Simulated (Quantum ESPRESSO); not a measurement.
**Cr: band-structure run (part 1 of 2)**

Cr (Im-3m, 1 atom in the cell), computed with Kohn-Sham DFT of a periodic cell, PBEsol, GBRV 1.5 PBEsol, spin-polarised (Quantum ESPRESSO 7.5).

The structure derives from a Materials Project entry.

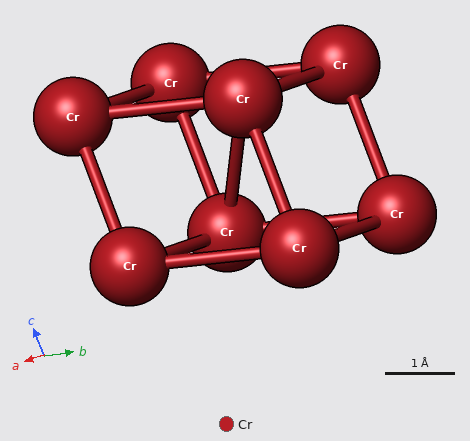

Figure 1. The input geometry (ball-and-stick view of the cell of the calculation, seen at an oblique angle). An atom can appear more than once, as a periodic image.

## The input
```
&CONTROL
  calculation = 'scf'
  prefix = 'pwscf'
  outdir = './tmp'
  pseudo_dir = './pseudo'
  tprnfor = .true.
  tstress = .true.
  disk_io = 'low'
/
&SYSTEM
  ibrav = 0
  nat = 1
  ntyp = 1
  ecutwfc = 45
  ecutrho = 360
  nbnd = 16
  occupations = 'smearing'
  smearing = 'fd'
  degauss = 0.00367493
  nspin = 2
  starting_magnetization(1) = 0.2143
/
&ELECTRONS
  conv_thr = 2d-10
  electron_maxstep = 120
  mixing_beta = 0.3
/
ATOMIC_SPECIES
Cr    51.9961 cr_pbesol_v1.5.uspp.F.UPF
CELL_PARAMETERS angstrom
  -1.4844496776    1.4844496776    1.4844496776
   1.4844496776   -1.4844496776    1.4844496776
   1.4844496776    1.4844496776   -1.4844496776
ATOMIC_POSITIONS crystal
Cr     0.0000000000    0.0000000000    0.0000000000
K_POINTS automatic
12 12 12 0 0 0
```

## File bands.in
```
&CONTROL
  calculation = 'bands'
  prefix = 'pwscf'
  outdir = './tmp'
  pseudo_dir = './pseudo'
  disk_io = 'low'
  verbosity = 'high'
/
&SYSTEM
  ibrav = 0
  nat = 1
  ntyp = 1
  ecutwfc = 45
  ecutrho = 360
  nbnd = 16
  occupations = 'smearing'
  smearing = 'fd'
  degauss = 0.00367493
  nspin = 2
  starting_magnetization(1) = 0.2143
/
&ELECTRONS
  conv_thr = 1d-08
  electron_maxstep = 120
  mixing_beta = 0.3
  diago_full_acc = .true.
  startingwfc = 'random'
/
ATOMIC_SPECIES
Cr    51.9961 cr_pbesol_v1.5.uspp.F.UPF
CELL_PARAMETERS angstrom
  -1.4844496776    1.4844496776    1.4844496776
   1.4844496776   -1.4844496776    1.4844496776
   1.4844496776    1.4844496776   -1.4844496776
ATOMIC_POSITIONS crystal
Cr     0.0000000000    0.0000000000    0.0000000000
K_POINTS crystal
60
 0.0000000000  0.0000000000  0.0000000000 1
 0.0416666667 -0.0416666667  0.0416666667 1
 0.0833333333 -0.0833333333  0.0833333333 1
 0.1250000000 -0.1250000000  0.1250000000 1
 0.1666666667 -0.1666666667  0.1666666667 1
 0.2083333333 -0.2083333333  0.2083333333 1
 0.2500000000 -0.2500000000  0.2500000000 1
 0.2916666667 -0.2916666667  0.2916666667 1
 0.3333333333 -0.3333333333  0.3333333333 1
 0.3750000000 -0.3750000000  0.3750000000 1
 0.4166666667 -0.4166666667  0.4166666667 1
 0.4583333333 -0.4583333333  0.4583333333 1
 0.5000000000 -0.5000000000  0.5000000000 1
 0.4375000000 -0.4375000000  0.5000000000 1
 0.3750000000 -0.3750000000  0.5000000000 1
 0.3125000000 -0.3125000000  0.5000000000 1
 0.2500000000 -0.2500000000  0.5000000000 1
 0.1875000000 -0.1875000000  0.5000000000 1
 0.1250000000 -0.1250000000  0.5000000000 1
 0.0625000000 -0.0625000000  0.5000000000 1
 0.0000000000  0.0000000000  0.5000000000 1
 0.0000000000  0.0000000000  0.4444444444 1
 0.0000000000  0.0000000000  0.3888888889 1
 0.0000000000  0.0000000000  0.3333333333 1
 0.0000000000  0.0000000000  0.2777777778 1
 0.0000000000  0.0000000000  0.2222222222 1
 0.0000000000  0.0000000000  0.1666666667 1
 0.0000000000  0.0000000000  0.1111111111 1
 0.0000000000  0.0000000000  0.0555555556 1
 0.0000000000  0.0000000000  0.0000000000 1
 0.0227272727  0.0227272727  0.0227272727 1
 0.0454545455  0.0454545455  0.0454545455 1
 0.0681818182  0.0681818182  0.0681818182 1
 0.0909090909  0.0909090909  0.0909090909 1
 0.1136363636  0.1136363636  0.1136363636 1
 0.1363636364  0.1363636364  0.1363636364 1
 0.1590909091  0.1590909091  0.1590909091 1
 0.1818181818  0.1818181818  0.1818181818 1
 0.2045454545  0.2045454545  0.2045454545 1
 0.2272727273  0.2272727273  0.2272727273 1
 0.2500000000  0.2500000000  0.2500000000 1
 0.2708333333  0.1875000000  0.2708333333 1
 0.2916666667  0.1250000000  0.2916666667 1
 0.3125000000  0.0625000000  0.3125000000 1
 0.3333333333  0.0000000000  0.3333333333 1
 0.3541666667 -0.0625000000  0.3541666667 1
 0.3750000000 -0.1250000000  0.3750000000 1
 0.3958333333 -0.1875000000  0.3958333333 1
 0.4166666667 -0.2500000000  0.4166666667 1
 0.4375000000 -0.3125000000  0.4375000000 1
 0.4583333333 -0.3750000000  0.4583333333 1
 0.4791666667 -0.4375000000  0.4791666667 1
 0.5000000000 -0.5000000000  0.5000000000 1
 0.2500000000  0.2500000000  0.2500000000 1
 0.2083333333  0.2083333333  0.2916666667 1
 0.1666666667  0.1666666667  0.3333333333 1
 0.1250000000  0.1250000000  0.3750000000 1
 0.0833333333  0.0833333333  0.4166666667 1
 0.0416666667  0.0416666667  0.4583333333 1
 0.0000000000  0.0000000000  0.5000000000 1
```

Hardware: 2 threads of Arm Neoverse V2, 24 GiB of memory available, shared host.

Run as:
```bash
OMP_NUM_THREADS=1 mpirun -n 2 pw.x -nk 2 -in pw.in > pw.out
OMP_NUM_THREADS=1 mpirun -n 2 pw.x -nk 2 -in bands.in > bands.out
```

## The program's output
```
This program is part of the open-source Quantum ESPRESSO suite
     for quantum simulation of materials; please cite
         "P. Giannozzi et al., J. Phys.:Condens. Matter 21 395502 (2009);
         "P. Giannozzi et al., J. Phys.:Condens. Matter 29 465901 (2017);
         "P. Giannozzi et al., J. Chem. Phys. 152 154105 (2020);
          URL
     in publications or presentations arising from this work. More details at

     Message from routine setup:
     using ibrav=0 with symmetry is DISCOURAGED, use correct ibrav instead

     K-points division:     npool     =       2
     Subspace diagonalization in iterative solution of the eigenvalue problem:
     a serial algorithm will be used

     G-vector sticks info
     --------------------
     sticks:   dense  smooth     PW     G-vecs:    dense   smooth      PW
     Sum         631     315    129                10149     3559     959

     Using Slab Decomposition

     bravais-lattice index     =            0
     lattice parameter (alat)  =       4.8588  a.u.
     unit-cell volume          =      88.2984 (a.u.)^3
     number of atoms/cell      =            1
     number of atomic types    =            1
     number of electrons       =        14.00
     number of Kohn-Sham states=           16
     kinetic-energy cutoff     =      45.0000  Ry
     charge density cutoff     =     360.0000  Ry
     scf convergence threshold =      2.0E-10
     mixing beta               =       0.3000
     number of iterations used =            8  plain     mixing
     Exchange-correlation= SLA  PW   PSX  PSC
                           (   1   4  10   8   0   0   0)

     celldm(1)=   4.858755  celldm(2)=   0.000000  celldm(3)=   0.000000
     celldm(4)=   0.000000  celldm(5)=   0.000000  celldm(6)=   0.000000

     crystal axes: (cart. coord. in units of alat)
               a(1) = (  -0.577350   0.577350   0.577350 )
               a(2) = (   0.577350  -0.577350   0.577350 )
               a(3) = (   0.577350   0.577350  -0.577350 )

     reciprocal axes: (cart. coord. in units 2 pi/alat)
               b(1) = ( -0.000000  0.866025  0.866025 )
               b(2) = (  0.866025 -0.000000  0.866025 )
               b(3) = (  0.866025  0.866025  0.000000 )

     PseudoPot. # 1 for Cr read from file:
     cr_pbesol_v1.5.uspp.F.UPF
     Pseudo is Ultrasoft + core correction, Zval = 14.0
     Generated by new atomic code, or converted to UPF format
     Using radial grid of  857 points,  6 beta functions with:
                l(1) =   0
                l(2) =   0
                l(3) =   1
                l(4) =   1
                l(5) =   2
                l(6) =   2
     Q(r) pseudized with  8 coefficients,  rinner =    0.950   0.950   0.950
                                                       0.950   0.950

     atomic species   valence    mass     pseudopotential
     Cr               14.00    51.99610     Cr( 1.00)

     Starting magnetic structure
     atomic species   magnetization
     Cr              0.214

     48 Sym. Ops., with inversion, found

   Cartesian axes

     site n.     atom                  positions (alat units)
         1        Cr     tau(   1) = (   0.0000000   0.0000000   0.0000000  )

     number of k points=    72  Fermi-Dirac smearing, width (Ry)=  0.0037
                       cart. coord. in units 2pi/alat
        k(    1) = (   0.0000000   0.0000000   0.0000000), wk =   0.0005787
        k(    2) = (   0.0721688   0.0721688   0.0000000), wk =   0.0069444
        k(    3) = (   0.1443376   0.1443376   0.0000000), wk =   0.0069444
        k(    4) = (   0.2165064   0.2165064   0.0000000), wk =   0.0069444
        k(    5) = (   0.2886751   0.2886751   0.0000000), wk =   0.0069444
        k(    6) = (   0.3608439   0.3608439   0.0000000), wk =   0.0069444
        k(    7) = (  -0.4330127  -0.4330127   0.0000000), wk =   0.0034722
        k(    8) = (   0.1443376   0.0721688   0.0721688), wk =   0.0138889
        k(    9) = (   0.2165064   0.1443376   0.0721688), wk =   0.0277778
        k(   10) = (   0.2886751   0.2165064   0.0721688), wk =   0.0277778
        k(   11) = (   0.3608439   0.2886751   0.0721688), wk =   0.0277778
        k(   12) = (   0.4330127   0.3608439   0.0721688), wk =   0.0277778
        k(   13) = (   0.2886751   0.1443376   0.1443376), wk =   0.0138889
        k(   14) = (   0.3608439   0.2165064   0.1443376), wk =   0.0277778
        k(   15) = (   0.4330127   0.2886751   0.1443376), wk =   0.0277778
        k(   16) = (   0.5051815   0.3608439   0.1443376), wk =   0.0138889
        k(   17) = (   0.4330127   0.2165064   0.2165064), wk =   0.0138889
        k(   18) = (   0.5051815   0.2886751   0.2165064), wk =   0.0277778
        k(   19) = (   0.5773503   0.2886751   0.2886751), wk =   0.0046296
        k(   20) = (   0.1443376   0.1443376   0.1443376), wk =   0.0046296
        k(   21) = (   0.2165064   0.2165064   0.1443376), wk =   0.0138889
        k(   22) = (   0.2886751   0.2886751   0.1443376), wk =   0.0138889
        k(   23) = (   0.3608439   0.3608439   0.1443376), wk =   0.0138889
        k(   24) = (   0.4330127   0.4330127   0.1443376), wk =   0.0069444
        k(   25) = (  -0.0000000  -0.0000000   0.1443376), wk =   0.0034722
        k(   26) = (   0.2886751   0.2165064   0.2165064), wk =   0.0138889
        k(   27) = (   0.3608439   0.2886751   0.2165064), wk =   0.0277778
        k(   28) = (   0.4330127   0.3608439   0.2165064), wk =   0.0277778
        k(   29) = (   0.0000000  -0.0721688   0.2165064), wk =   0.0138889
        k(   30) = (   0.4330127   0.2886751   0.2886751), wk =   0.0138889
        k(   31) = (   0.5051815   0.3608439   0.2886751), wk =   0.0138889
        k(   32) = (   0.0000000  -0.1443376   0.2886751), wk =   0.0138889
        k(   33) = (   0.0721688  -0.0721688   0.2886751), wk =   0.0138889
        k(   34) = (  -0.0000000  -0.2165064   0.3608439), wk =   0.0138889
        k(   35) = (   0.0721688  -0.1443376   0.3608439), wk =   0.0277778
        k(   36) = (   0.0000000  -0.2886751   0.4330127), wk =   0.0138889
        k(   37) = (   0.0721688  -0.2165064   0.4330127), wk =   0.0277778
        k(   38) = (   0.1443376  -0.1443376   0.4330127), wk =   0.0138889
        k(   39) = (  -0.8660254  -0.3608439  -0.3608439), wk =   0.0069444
        k(   40) = (  -0.7938566  -0.2886751  -0.3608439), wk =   0.0277778
        k(   41) = (  -0.7216878  -0.2165064  -0.3608439), wk =   0.0277778
        k(   42) = (  -0.7216878  -0.2886751  -0.2886751), wk =   0.0138889
        k(   43) = (  -0.6495191  -0.2165064  -0.2886751), wk =   0.0138889
        k(   44) = (   0.2886751   0.2886751   0.2886751), wk =   0.0046296
        k(   45) = (   0.3608439   0.3608439   0.2886751), wk =   0.0138889
        k(   46) = (   0.4330127   0.4330127   0.2886751), wk =   0.0069444
        k(   47) = (   0.0000000   0.0000000   0.2886751), wk =   0.0034722
        k(   48) = (   0.4330127   0.3608439   0.3608439), wk =   0.0138889
        k(   49) = (   0.0000000  -0.0721688   0.3608439), wk =   0.0138889
        k(   50) = (  -0.0000000  -0.1443376   0.4330127), wk =   0.0138889
        k(   51) = (   0.0721688  -0.0721688   0.4330127), wk =   0.0138889
        k(   52) = (   0.0000000  -0.2165064   0.5051815), wk =   0.0138889
        k(   53) = (   0.0721688  -0.1443376   0.5051815), wk =   0.0277778
        k(   54) = (  -0.8660254  -0.2886751  -0.2886751), wk =   0.0069444
        k(   55) = (  -0.7938566  -0.2165064  -0.2886751), wk =   0.0277778
        k(   56) = (  -0.7216878  -0.1443376  -0.2886751), wk =   0.0138889
        k(   57) = (  -0.7216878  -0.2165064  -0.2165064), wk =   0.0138889
        k(   58) = (   0.4330127   0.4330127   0.4330127), wk =   0.0011574
        k(   59) = (   0.0000000   0.0000000   0.4330127), wk =   0.0034722
        k(   60) = (  -0.0000000  -0.0721688   0.5051815), wk =   0.0138889
        k(   61) = (   0.0000000  -0.1443376   0.5773503), wk =   0.0138889
        k(   62) = (   0.0721688  -0.0721688   0.5773503), wk =   0.0138889
        k(   63) = (  -0.8660254  -0.2165064  -0.2165064), wk =   0.0069444
        k(   64) = (  -0.7938566  -0.1443376  -0.2165064), wk =   0.0277778
        k(   65) = (  -0.7216878  -0.1443376  -0.1443376), wk =   0.0046296
        k(   66) = (  -0.0000000  -0.0000000   0.5773503), wk =   0.0034722
        k(   67) = (   0.0000000  -0.0721688   0.6495191), wk =   0.0138889
        k(   68) = (  -0.8660254  -0.1443376  -0.1443376), wk =   0.0069444
        k(   69) = (  -0.7938566  -0.0721688  -0.1443376), wk =   0.0138889
        k(   70) = (   0.0000000   0.0000000   0.7216878), wk =   0.0034722
        k(   71) = (  -0.8660254  -0.0721688  -0.0721688), wk =   0.0069444
        k(   72) = (  -0.8660254  -0.8660254  -0.8660254), wk =   0.0005787

     Dense  grid:    10149 G-vectors     FFT dimensions: (  30,  30,  30)

     Smooth grid:     3559 G-vectors     FFT dimensions: (  24,  24,  24)
```

Timing: the PBEsol band structure behind this took 20 s on 2 MPI ranks of Arm Neoverse V2. The machine was shared with other jobs, which can slow a run.
